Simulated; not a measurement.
# Run report: Ni, single-point calculation

- system: Ni (1 atom in the cell)
- method: DFT r2SCAN, scalar-relativistic, plane waves, PAW, spin-polarised

The structure derives from an entry of the Crystallography Open Database. Figures and captions count atoms from 1; the log counts them from 0 in places.

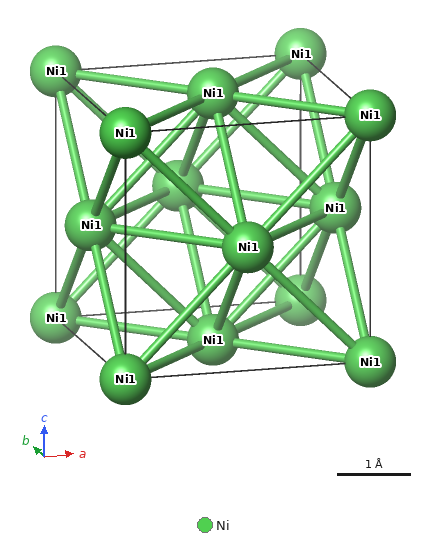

The structure as given in the input (ball-and-stick view of the cell 4 times as large as that of the calculation, set on its symmetry axes, seen slightly off an axis; atoms are numbered from 1 in the order of the input). Near neighbours in the crystal (not all of them lie inside the picture): Ni has 12 Ni at 2.49 Å.

### The input
```yaml
crystal:
  lattice:
    - [0.0, 1.759237908, 1.759237908]
    - [1.759237908, 0.0, 1.759237908]
    - [1.759237908, 1.759237908, 0.0]
  atoms:
    - { symbol: Ni, position: [0.0, 0.0, 0.0], spin: 0.75 }
basis:
  ecutwfc: 500
kpoints:
  mp_grid: { grid: [20, 20, 20] }
  band_path:
    path:
      - [0.0, 0.0, 0.0]
      - [0.5, 0.0, 0.5]
      - [0.625, 0.25, 0.625]
      - [0.375, 0.375, 0.75]
      - [0.5, 0.5, 0.5]
      - [0.5, 0.25, 0.75]
    npoints: 1
hamiltonian:
  xc: r2scan
scf:
  occupations: { method: gaussian, width: 0.1 }
  n_extra_bands: 4
output:
  forces: true
  stress: true
  eigenvalues: true
  populations: true
  write_density: true
  write_potential: true
  elf: true
  volumetric_format: npy
magnetization:
  spin_polarized: true
```

Run on 1 thread of Intel Xeon @ 2.90GHz (Ice Lake), 64 GiB of memory available, shared host.

Command:
```bash
dft run input.yaml --threads 1 --pin off --max-ram 2560MiB --backend cpu --events-out ev --progress --plain --runs-dir out
```

### The program's output
```
Warning: the band count 13 (scf.n_extra_bands) hosts the net moment |M| = 0.7500 μB (N_el = 18) but caps the reachable moment at 2·n_bands − N_el = 8.0000 μB, below the 14 bands that the automatic rule leaves for it — a moment growing past the seed, or the majority channel's smearing tail, pins there with fewer empty majority states than that count leaves; raise or omit scf.n_extra_bands unless the cap is intended
scf.n_extra_bands = 4 over 9 filled bands (N_el = 18.0): the run solves 13 bands
Engine: dft, x86_64-unknown-linux-gnu
Pseudopotentials: kind: paw
Pseudopotential: Ni, paw, valence charge 18, recommended cutoff 500 eV (meta_gga), Ni.paw
Functional definition: r2SCAN
  parameter k0 = 0.174
  parameter k1 = 0.065
  parameter a1 = 4.9479
  exchange = r2scan_x(k0 = k0, k1 = k1, a1 = a1)
  correlation = r2scan_c
Crystal: 1 atoms, lattice volume = 10.889 Å³
Basis set: ecut = 500 eV, 283 PW (Γ), exchange–correlation on 80×80×80 points (64 copies of the dense FFT grid, shifted against one another)
Bands: 13, of which v1, the nominal top of the filled ones, is band 9 counted from 1 (8 counted from 0)
Symmetry: 48 space group operations
Space group: Fm-3m (ITA 225), of the structure as read, at distance tolerance 2.2e-5 Å
Magnetic group: BNS 225.116 (UNI 1618), of the structure as read, at distance tolerance 2.2e-5 Å
k-points: 256 of 8000
Non-local potential: Ni, projectors of the file, l = 0: 3, l = 1: 2, l = 2: 3, l = 3: 1
PAW form: soft (Blöchl's): semilocal exchange-correlation on the pseudo side does not see the compensation charge
PAW frozen core: Ni, regenerated for the run's functional (the file was generated under x = pbe(κ = 0.804, μ = 0.2195149727645171), c = pbe(β = 0.06672455060314922))
PAW one-centre angular grid: Ni, 590 points (default); XC on 160 Gauss nodes
Initial density: superposition of atomic densities (chi_scale 0.1, normalization cell)
Starting moments: Σ|m| = 0.75 μB on 1 of 1 site
Initial wavefunctions: pseudopotential atomic-orbital guess
Functional: x = r2scan, c = r2scan; τ floored in thin density (d = 2e-4 eV/Å³)
iter 1 solved again at ethr=1.92e-3 eV; its pass at ethr=3.10e-3 eV (dr2=3.46e-1 eV) is discarded
SCF iter   1: F=—  HF=-5844.416169 eV  |F-HF|=—  |Δ(HF+E_count)|=         —  Δρ=6.86e-2 (↑1.89e-2 ↓6.86e-2)  dr2=2.22e-1  dr2_τ=4.75e-3  dr2_m=1.71e-1  M=0.837 μB ∫|m|=0.908 μB  β_m=1.00  ethr=1.92e-3  ⟨swp⟩=3.2  Hψ=51156  notcnv=0
Mixer restart at iter 1: flushing history
preconditioner: auto → none  [metal: Δε(μ)=0.007 eV  Ē_g=14.214 eV  σ=0.100 eV  W_gap=0.04  n_scr=0 (ndim 8)  ℏωp=35.6 eV  f_vac=0.000  D(μ)=1.47/eV (n_scr^D=14)]
SCF iter   2: F=—  HF=-5844.213105 eV  |F-HF|=—  |Δ(HF+E_count)|=         —  Δρ=9.81e-2 (↑4.07e-2 ↓9.81e-2)  dr2=2.48e-1  dr2_τ=2.90e-3  dr2_m=4.42e-1  M=1.162 μB ∫|m|=1.325 μB  β_m=1.00  ethr=1.23e-3  ⟨swp⟩=4.2  Hψ=15630  notcnv=0
Mixer restart at iter 2: flushing history
SCF iter   3: F=—  HF=-5846.253274 eV  |F-HF|=—  |Δ(HF+E_count)|=    2.04e0  Δρ=2.11e-1 (↑8.99e-2 ↓2.11e-1)  dr2=5.39e0  dr2_τ=5.93e-3  dr2_m=4.11e-1  M=0.744 μB ∫|m|=0.936 μB  β_m=0.83  ethr=2.78e-4  ⟨swp⟩=3.3  Hψ=20074  notcnv=0  defer=84
SCF iter   4: F=—  HF=-5845.182792 eV  |F-HF|=—  |Δ(HF+E_count)|=    1.07e0  Δρ=4.34e-2 (↑2.57e-2 ↓4.34e-2)  dr2=2.19e-1  dr2_τ=1.28e-2  dr2_m=1.00e-2  M=0.878 μB ∫|m|=1.078 μB  β_m=1.00  ethr=2.78e-4  ⟨swp⟩=4.2  Hψ=22308  notcnv=0  defer=58  κ⁻¹=1.0e0(r=1)
SCF iter   5: F=—  HF=-5845.165695 eV  |F-HF|=—  |Δ(HF+E_count)|=   1.71e-2  Δρ=1.71e-2 (↑9.63e-3 ↓1.71e-2)  dr2=5.20e-2  dr2_τ=6.21e-5  dr2_m=1.78e-3  M=0.827 μB ∫|m|=1.031 μB  β_m=1.00  ethr=2.78e-4  ⟨swp⟩=2.9  Hψ=18111  notcnv=0  defer=41  κ⁻¹=9.2e-4(r=2)
SCF iter   6: F=—  HF=-5845.222781 eV  |F-HF|=—  |Δ(HF+E_count)|=   5.71e-2  Δρ=1.14e-2 (↑4.47e-3 ↓1.14e-2)  dr2=1.72e-2  dr2_τ=2.98e-5  dr2_m=1.70e-3  M=0.811 μB ∫|m|=1.013 μB  β_m=1.00  ethr=2.78e-4  ⟨swp⟩=1.9  Hψ=9226  notcnv=0  defer=41  κ⁻¹=1.1e-4(r=3)
SCF iter   7: F=—  HF=-5845.266866 eV  |F-HF|=—  |Δ(HF+E_count)|=   4.41e-2  Δρ=5.33e-3 (↑1.70e-3 ↓5.33e-3)  dr2=2.59e-3  dr2_τ=6.87e-6  dr2_m=6.03e-4  M=0.790 μB ∫|m|=0.983 μB  β_m=1.00  ethr=9.55e-5  ⟨swp⟩=2.1  Hψ=11413  notcnv=0  defer=41  κ⁻¹=1.6e-5(r=4)
SCF iter   8: F=—  HF=-5845.283342 eV  |F-HF|=—  |Δ(HF+E_count)|=   1.65e-2  Δρ=7.67e-4 (↑7.67e-4 ↓5.96e-4)  dr2=6.48e-5  dr2_τ=6.13e-7  dr2_m=6.27e-6  M=0.774 μB ∫|m|=0.953 μB  β_m=1.00  ethr=1.44e-5  ⟨swp⟩=2.0  Hψ=12813  notcnv=0  defer=41  κ⁻¹=2.9e-7(r=5)
SCF iter   9: F=—  HF=-5845.284130 eV  |F-HF|=—  |Δ(HF+E_count)|=   7.88e-4  Δρ=4.93e-4 (↑4.93e-4 ↓3.74e-4)  dr2=5.93e-6  dr2_τ=1.88e-7  dr2_m=1.13e-5  M=0.771 μB ∫|m|=0.946 μB  β_m=1.00  ethr=3.60e-7  ⟨swp⟩=2.0  Hψ=11574  notcnv=0  defer=41  κ⁻¹=1.2e-7(r=6)
SCF iter  10: F=—  HF=-5845.284342 eV  |F-HF|=—  |Δ(HF+E_count)|=   2.13e-4  Δρ=1.91e-4 (↑1.73e-4 ↓1.91e-4)  dr2=5.68e-6  dr2_τ=4.17e-8  dr2_m=6.09e-8  M=0.769 μB ∫|m|=0.943 μB  β_m=1.00  ethr=3.29e-8  ⟨swp⟩=2.2  Hψ=11526  notcnv=0  defer=41  κ⁻¹=8.2e-8(r=7)
SCF iter  11: F=—  HF=-5845.284434 eV  |F-HF|=—  |Δ(HF+E_count)|=   9.19e-5  Δρ=8.04e-5 (↑8.04e-5 ↓7.20e-5)  dr2=2.27e-8  dr2_τ=5.35e-9  dr2_m=5.60e-7  M=0.767 μB ∫|m|=0.941 μB  β_m=1.00  ethr=3.16e-8  ⟨swp⟩=2.0  Hψ=11273  notcnv=0  defer=41  κ⁻¹=2.1e-9(r=8)
SCF iter  12: F=—  HF=-5845.284437 eV  |F-HF|=—  |Δ(HF+E_count)|=   2.24e-6  Δρ=3.43e-5 (↑3.43e-5 ↓1.63e-5)  dr2=2.71e-8  dr2_τ=9.45e-10  dr2_m=4.88e-8  M=0.767 μB ∫|m|=0.941 μB  β_m=1.00  ethr=1.26e-10  ⟨swp⟩=2.9  Hψ=12571  notcnv=0  defer=41  κ⁻¹=1.4e-8(r=8)
SCF iter  13: F=—  HF=-5845.284438 eV  |F-HF|=—  |Δ(HF+E_count)|=   1.87e-6  Δρ=1.61e-5 (↑1.61e-5 ↓9.18e-6)  dr2=2.69e-8  dr2_τ=2.59e-10  dr2_m=1.62e-9  M=0.767 μB ∫|m|=0.941 μB  β_m=1.00  ethr=1.26e-10  ⟨swp⟩=2.3  Hψ=11745  notcnv=0  defer=41  κ⁻¹=2.6e-8(r=8)
SCF iter  14: F=—  HF=-5845.284439 eV  |F-HF|=—  |Δ(HF+E_count)|=   8.37e-7  Δρ=5.60e-6 (↑5.60e-6 ↓2.98e-6)  dr2=4.49e-9  dr2_τ=1.56e-11  dr2_m=1.98e-10  M=0.768 μB ∫|m|=0.941 μB  β_m=1.00  ethr=1.26e-10  ⟨swp⟩=2.8  Hψ=12730  notcnv=0  defer=41  κ⁻¹=5.4e-9(r=8)
SCF iter  15: F=-5845.284439 eV  HF=-5845.284439 eV  |F-HF|=1.04e-8  |Δ(HF+E_count)|=   2.34e-8  Δρ=1.13e-5 (↑4.21e-6 ↓1.13e-5)  dr2=1.59e-8  dr2_τ=3.11e-11  dr2_m=1.38e-9  M=0.768 μB ∫|m|=0.941 μB  ethr=2.49e-11  ⟨swp⟩=5.9  Hψ=38213  notcnv=0
SCF 1 converged in 15 iterations: F = -5845.284439 eV  dr2 = 1.59e-8
  greatest PAW one-centre occupation: 1.001 electrons in one spin orbital (limit 2), on the Ni atom at site 0 (counted from 0), in its partial waves of l = 1
```

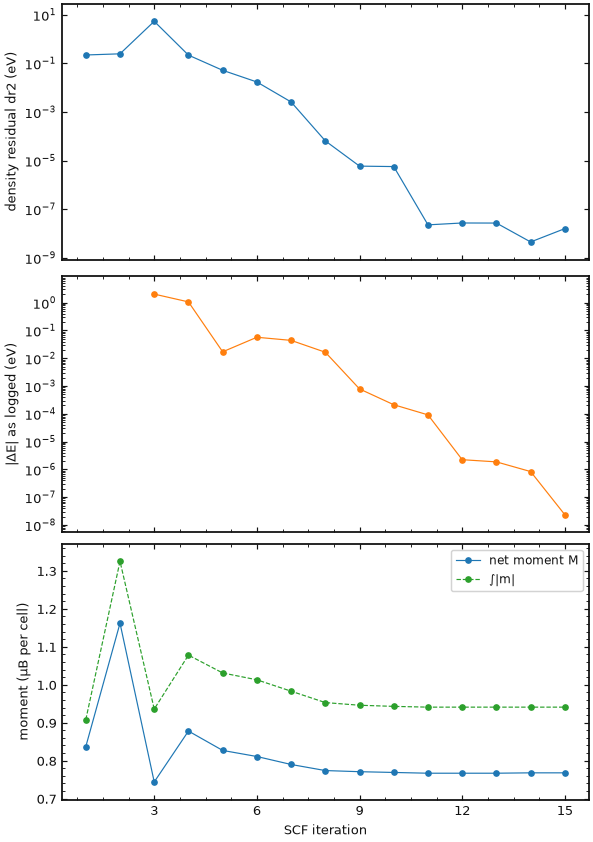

Convergence of the self-consistent field: density residual dr2, size of the energy change and magnetic moment against the SCF iteration. The residual falls unevenly and jumps up by a factor of two or more 2 times on the way down. The net moment starts and ends at 0.8 μB per cell.

```
the search or the solves at the SCF's close seem to have found levels that the self-consistency loop had missed (the run counts 2). By its estimate they hold under 1e-12 electrons; where the run keeps them, the occupations were computed again with them
this state was not tested for a lower state beside it, because the mixer in use, unlike msr1, does not test its closes by its own steps (another_mixer; see scf.mixing.algorithm and scf.lower_state_search)
NSCF: frozen V_eff on 6 k-points
SCF converged after 15 iterations
Magnetization: 0.7676 μB (9.3838 up, 8.6162 down)
Absolute magnetization: 0.9425 μB (∫|ρ↑−ρ↓|, with the PAW one-centre terms)
Spin contamination: 0.0221 ħ² per cell (⟨S²⟩ above its minimum at these occupations)
Per-site moments (μB) at R_I (Å): [(0.836734833844151, 1.0262744699354696)]
Free energy (F): -5845.284439 eV
Harris-Foulkes:  -5845.284439 eV  (|F-HF|=1.04e-8)
Internal energy: -5845.278041 eV  (E = F + TS)
E sigma→0 (E₀):  -5845.281240 eV
Entropy (-TS):   -0.006398 eV (-6.398 meV/atom)
Fermi energy:    18.107404 eV
--- Per-component energies (eV) ---
  E_band       = -311.122262
  E_kinetic    = 281.482913
  E_local      = -3443.968135  (includes V_loc(G=0)·N_el)
  E_nonlocal   = 640.235205
  E_hartree    = 1439.693070
  E_xc         = -78.606823
  E_vxc        = -116.696697  (∫ρ·V_xc dr)
  E_paw        = -1644.059866  (= ΣΔE_a)
  E_vpaw       = -560.204096  (= ΣTr[D̂ρ^β])
  E_aug_tail   = 0.000229  (compensation charges beyond the density's cutoff)
  E_vtau       = 8.651878  (kinetic-family band-sum trace: ∫τ·v_τ [+ j·A + Jᵃ·Aᵃ] dr)
  E_ewald      = -3039.754566
  E_core_change = -0.300069  (= ΣΔE_core)
  E_smearing   = -0.006398  (= −TS)
  E_closure    = -0.000000  (closes the sum)
  Σ components = -5845.284439   (vs F -5845.284439, Δ=0.00e0)
--- Forces (eV/Å), atoms counted from 1 ---
  atom   1  Ni    -0.00000000     0.00000000    -0.00000000
  max |Σ_I F_I| component: 1.27e-31 eV/Å
--- Stress (GPa, compression-positive) ---
       -6.808985       0.000000       0.000000
        0.000000      -6.808985       0.000000
        0.000000      -0.000000      -6.808985
  P = ⅓ Tr σ = -6.8090 GPa (-68.090 kbar)
--- Band table (eV; the first three rows and the last of 512) ---
  k-point 0 ↑: bands = ["-89.7218", "-48.4953", "-48.4953", "-48.4953", "8.5681", "15.0692", "15.0692", "15.0692", "16.3821", "16.3821", "42.3582", "46.5333", "46.5333"]
  k-point 1 ↑: bands = ["-89.7210", "-48.5007", "-48.4961", "-48.4961", "8.6698", "15.0442", "15.0915", "15.0915", "16.3725", "16.3725", "42.0359", "45.0542", "46.2231"]
  k-point 2 ↑: bands = ["-89.7186", "-48.5164", "-48.4983", "-48.4983", "8.9711", "14.9754", "15.1524", "15.1524", "16.3496", "16.3496", "40.5273", "43.7644", "45.6295"]
  k-point 255 ↓: bands = ["-88.2668", "-47.2621", "-47.2621", "-47.1957", "14.3533", "15.5457", "15.5457", "17.0905", "18.6870", "26.0756", "26.0756", "28.3348", "29.7448"]
--- Löwdin populations: 1 site ---
  site symbol       q [e]    m [muB]
     0     Ni     17.7739     0.8187
  spilling = 0.012558 (of n_electrons = 18.000000)
```

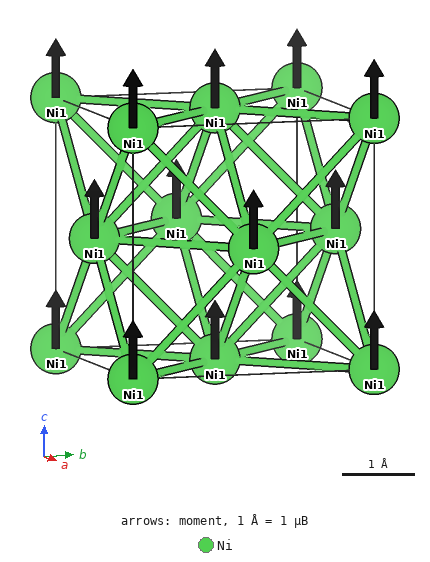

Magnetic moments of the sites as black arrows (ball-and-stick view of the cell 4 times as large as that of the calculation, set on its symmetry axes, seen slightly off an axis; atoms are numbered from 1 in the order of the input); small moments hardly show. The run is collinear, so the axis drawn is arbitrary. Site moments: Ni1 (0.84 μB). They are counted near the atoms and needn't add up to the moment of the cell.

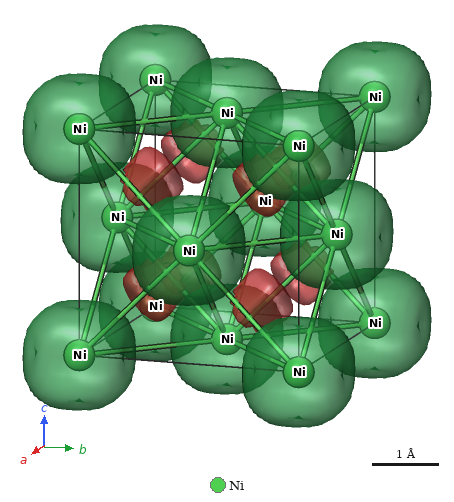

Isosurfaces of the spin density at +0.02 (green) and −0.02 e/Å³ (red), seen slightly off an axis. Sticks mark near contacts. The outline is the cell set on symmetry axes. The cell of the calculation (1 atoms) carries 0.8 μB net. Core electrons are frozen (PAW), so the fields are smoothed inside the atomic spheres.

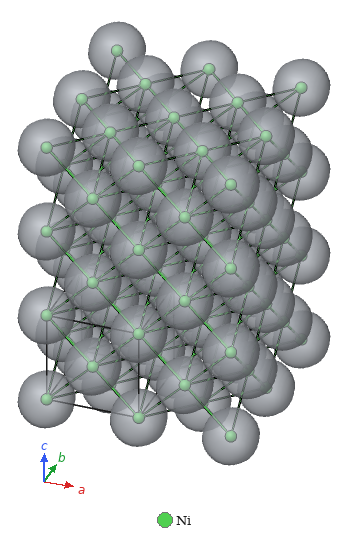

Isosurface of the valence charge density (pseudo) at 0.4 e/Å³ (grey), seen at an oblique angle. Sticks mark near contacts. The outline is the cell set on symmetry axes. At this value the density breaks into separate islands; it holds about 90 % of the electrons treated as valence (semicore included). It is pinched off along the Ni–Ni (2.49 Å) contacts. On the grid the lowest density along these lines, outside the cores, is 0.32 e/Å³ (Ni–Ni, 2.49 Å).

### Results in brief

```csv
quantity,value
outcome,converged
space group (tolerance 0.01 Å),Fm-3m (225)
electrons treated,18
free energy,−5845.2844 eV
Fermi energy,18.107 eV
gap on the k-point mesh,none (metallic)
net moment of the cell,0.77 μB
integrated absolute moment,0.94 μB
pressure,−6.81 GPa
largest force (length of the vector),under 0.001 eV/Å
wall time,28 s
peak memory,0.46 GiB
```

### Notes

The electronic state found may not be the lowest one. Notes on the run: the state was not tested for a lower one. The cell is under a tension of 6.8 GPa at this level, so it is not at its equilibrium volume.
